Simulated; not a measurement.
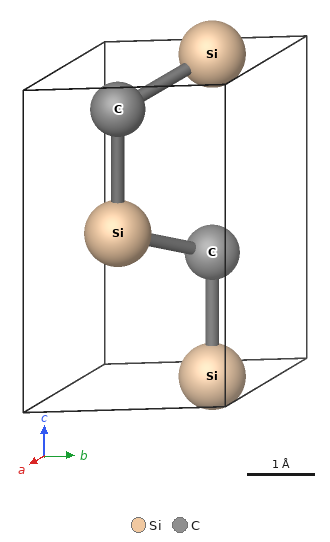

The structure as given in the input (ball-and-stick view of the cell of the calculation, seen slightly off an axis).

Single-point calculation of SiC

SiC (P6₃mc, 4 atoms in the cell), computed with DFT PBEsol, scalar-relativistic, plane waves, PAW, no spin polarisation.

The structure derives from an entry of the Crystallography Open Database. Figures and captions count atoms from 1; the log counts them from 0 in places.

## Input
```yaml
crystal:
  lattice:
    - [3.076, 0.0, 0.0]
    - [-1.538, 2.663894142, 0.0]
    - [0.0, 0.0, 5.048]
  atoms:
    - { symbol: Si, position: [0.3333333333, 0.6666666667, 0.0] }
    - { symbol: Si, position: [0.6666666667, 0.3333333333, 0.5] }
    - { symbol: C, position: [0.3333333333, 0.6666666667, 0.385] }
    - { symbol: C, position: [0.6666666667, 0.3333333333, 0.885] }
basis:
  ecutwfc: 420
kpoints:
  mp_grid: { grid: [6, 6, 4] }
hamiltonian:
  xc: pbesol
scf:
  occupations: { method: gaussian, width: 0.1 }
output:
  forces: true
  stress: true
  eigenvalues: true
```

Machine: 1 thread of an Arm (aarch64) CPU, shared host.

Launch command:
```bash
dft run input.yaml --threads 1 --pin off --max-ram 2560MiB --backend cpu --events-out ev --progress --plain --runs-dir out
```

## The program's output
```
Engine: dft, aarch64-unknown-linux-gnu
Pseudopotentials: kind: paw
Pseudopotential: Si, paw, valence charge 4, recommended cutoff 420 eV (normal), Si.paw
Pseudopotential: C, paw, valence charge 4, recommended cutoff 420 eV (normal), C.paw
Functional definition: PBEsol
  exchange = pbesol_x
  correlation = pbesol_c
Crystal: 4 atoms, lattice volume = 41.364 Å³
Basis set: ecut = 420 eV, 785 PW (Γ), exchange–correlation on 48×48×72 points (8 copies of the dense FFT grid, shifted against one another)
Bands: 12, of which v1, the nominal top of the filled ones, is band 8 counted from 1 (7 counted from 0)
Symmetry: 12 space group operations
Space group: P63mc (ITA 186), of the structure as read, at distance tolerance 3.5e-5 Å
k-points: 21 of 144 (time reversal used)
Non-local potential: Si, projectors of the file, l = 0: 2, l = 1: 2, l = 2: 2
Non-local potential: C, projectors of the file, l = 0: 2, l = 1: 2, l = 2: 1
PAW form: soft (Blöchl's): semilocal exchange-correlation on the pseudo side does not see the compensation charge
PAW frozen core: Si, regenerated for the run's functional, and the local potential with it (the file was generated under x = pbe(κ = 0.804, μ = 0.2195149727645171), c = pbe(β = 0.06672455060314922))
PAW frozen core: C, regenerated for the run's functional, and the local potential with it (the file was generated under x = pbe(κ = 0.804, μ = 0.2195149727645171), c = pbe(β = 0.06672455060314922))
PAW one-centre angular grid: Si, 110 points (default); XC on 64 Gauss nodes
PAW one-centre angular grid: C, 110 points (default); XC on 64 Gauss nodes
Initial density: superposition of atomic densities (neutral atoms: chi_scale 0, normalization atom), corrected by the library's trained network
Initial wavefunctions: pseudopotential atomic-orbital guess
Functional: x = pbesol(κ = 0.804, μ = 0.12345679012345678), c = pbesol(β = 0.046)
SCF iter   1: F=—  HF=-1737.368059 eV  |F-HF|=—  |Δ(HF+E_count)|=         —  Δρ=8.13e-3  dr2=3.34e-2  ethr=1.77e-3  ⟨swp⟩=5.1  Hψ=1629  notcnv=0
preconditioner: auto → none  [insulator: Δε(μ)=2.052 eV  Ē_g=11.806 eV  σ=0.100 eV  W_gap=1.00  n_scr=2 (ndim 8)  ℏωp=23.1 eV  f_vac=0.000  D(μ)=0.00/eV (n_scr^D=0)  ε∞_Penn≈4.8]
SCF iter   2: F=—  HF=-1737.358797 eV  |F-HF|=—  |Δ(HF+E_count)|=   9.26e-3  Δρ=2.29e-3  dr2=1.73e-3  ethr=2.09e-4  ⟨swp⟩=2.7  Hψ=578  notcnv=0
SCF iter   3: F=—  HF=-1737.358330 eV  |F-HF|=—  |Δ(HF+E_count)|=   4.67e-4  Δρ=7.37e-4  dr2=1.61e-4  ethr=1.08e-5  ⟨swp⟩=2.0  Hψ=382  notcnv=0
SCF iter   4: F=—  HF=-1737.358327 eV  |F-HF|=—  |Δ(HF+E_count)|=   2.77e-6  Δρ=1.07e-4  dr2=2.34e-6  ethr=1.01e-6  ⟨swp⟩=2.0  Hψ=418  notcnv=0
SCF iter   5: F=—  HF=-1737.358330 eV  |F-HF|=—  |Δ(HF+E_count)|=   2.82e-6  Δρ=8.74e-6  dr2=2.61e-8  ethr=1.46e-8  ⟨swp⟩=2.1  Hψ=422  notcnv=0
SCF iter   6: F=-1737.358330 eV  HF=-1737.358330 eV  |F-HF|=1.78e-10  |Δ(HF+E_count)|=   4.51e-9  Δρ=2.49e-6  dr2=1.45e-9  ethr=1.63e-10  ⟨swp⟩=2.1  Hψ=872  notcnv=0
SCF 1 converged in 6 iterations: F = -1737.358330 eV  dr2 = 1.45e-9
  greatest PAW one-centre occupation: 0.643 electrons in one spin orbital (limit 2), on the C atom at site 3 (counted from 0), in its partial waves of l = 0
```

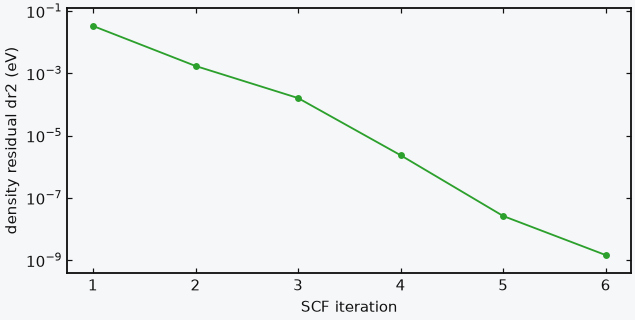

Convergence of the self-consistent field: density residual dr2 against the SCF iteration. The residual falls at every step.

```
SCF converged after 6 iterations
Free energy (F): -1737.358330 eV
Harris-Foulkes:  -1737.358330 eV  (|F-HF|=1.78e-10)
Internal energy: -1737.358330 eV  (E = F + TS)
E sigma→0 (E₀):  -1737.358330 eV
Fermi energy:    10.803809 eV
--- Per-component energies (eV) ---
  E_band       = 56.267760
  E_kinetic    = 270.876542
  E_local      = -209.866702  (includes V_loc(G=0)·N_el)
  E_nonlocal   = 103.942681
  E_hartree    = 64.186903
  E_xc         = -209.347565
  E_vxc        = -218.436667  (∫ρ·V_xc dr)
  E_paw        = -1188.684655  (= ΣΔE_a)
  E_vpaw       = -18.621684  (= ΣTr[D̂ρ^β])
  E_aug_tail   = 0.000028  (compensation charges beyond the density's cutoff)
  E_ewald      = -568.570884
  E_core_change = 0.105322  (= ΣΔE_core)
  E_smearing   = -0.000000  (= −TS)
  E_closure    = -0.000000  (closes the sum)
  Σ components = -1737.358330   (vs F -1737.358330, Δ=0.00e0)
--- Forces (eV/Å), atoms counted from 1 ---
  atom   1  Si    -0.00000000    -0.00000000     0.73917736
  atom   2  Si    -0.00000000     0.00000000     0.73917736
  atom   3  C      0.00000000    -0.00000000    -0.73917765
  atom   4  C     -0.00000000     0.00000000    -0.73917765
  max |Σ_I F_I| component: 5.90e-7 eV/Å
--- Stress (GPa, compression-positive) ---
        1.936268      -0.000000       0.000000
        0.000000       1.936268       0.000000
        0.000000       0.000000      -3.091899
  P = ⅓ Tr σ = 0.2602 GPa (2.602 kbar)
--- Band table (eV; the first three rows and the last of 21) ---
  k-point 0: bands = ["-6.0195", "-2.4816", "0.9667", "8.1629", "8.1629", "9.4492", "9.4492", "9.7220", "14.2799", "15.6768", "16.1540", "16.1540"]
  k-point 1: bands = ["-5.7151", "-3.4790", "2.4662", "8.1405", "8.3277", "8.3277", "9.2339", "9.2339", "14.5589", "16.2710", "16.2710", "16.4986"]
  k-point 2: bands = ["-4.8259", "-4.8259", "5.2418", "5.2418", "8.7555", "8.7555", "8.7555", "8.7555", "15.3607", "15.3607", "16.8162", "16.8162"]
  k-point 20: bands = ["-1.1567", "-1.1567", "1.7521", "1.7521", "3.8005", "3.8005", "7.9648", "7.9648", "14.4555", "14.4555", "15.5649", "15.5649"]
```

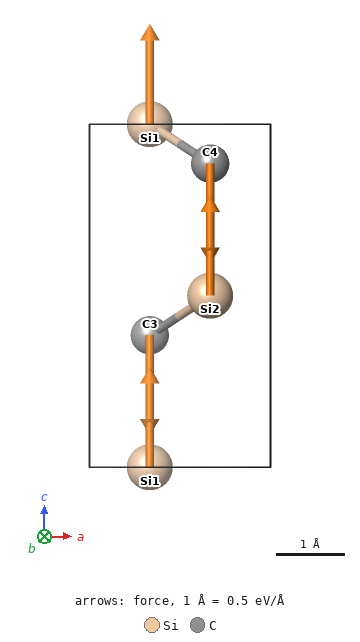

Forces on the atoms as orange arrows (ball-and-stick view of the cell of the calculation, along the b axis; atoms are numbered from 1 in the order of the input). The largest act on C3, C4 (0.74 eV/Å); Si1, Si2 (0.74 eV/Å). The geometry is not a stationary point of this energy.

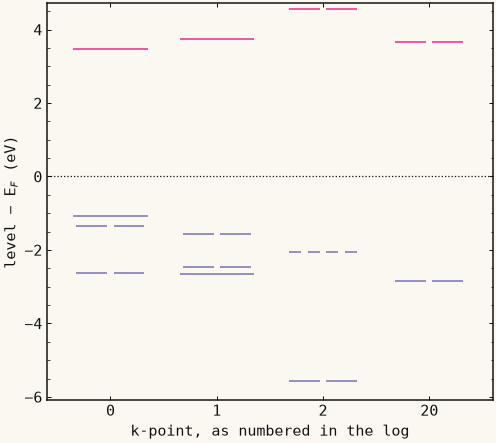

Kohn–Sham levels near the Fermi level (dotted) at the few k-points that the log prints; levels within 0.02 eV of each other stand side by side. Among these points the highest filled and lowest empty levels are 4.56 eV apart; the gap on the full mesh, 2.17 eV, has an edge at a point that isn't printed.

## Results in brief

```csv
quantity,value
outcome,converged
space group (tolerance 0.01 Å),P6₃mc (186)
electrons treated,16
free energy,−1737.3583 eV
Fermi energy,10.804 eV
gap on the k-point mesh,2.17 eV
pressure,0.26 GPa
largest force (length of the vector),0.739 eV/Å
wall time,1.3 s
peak memory,0.27 GiB
```
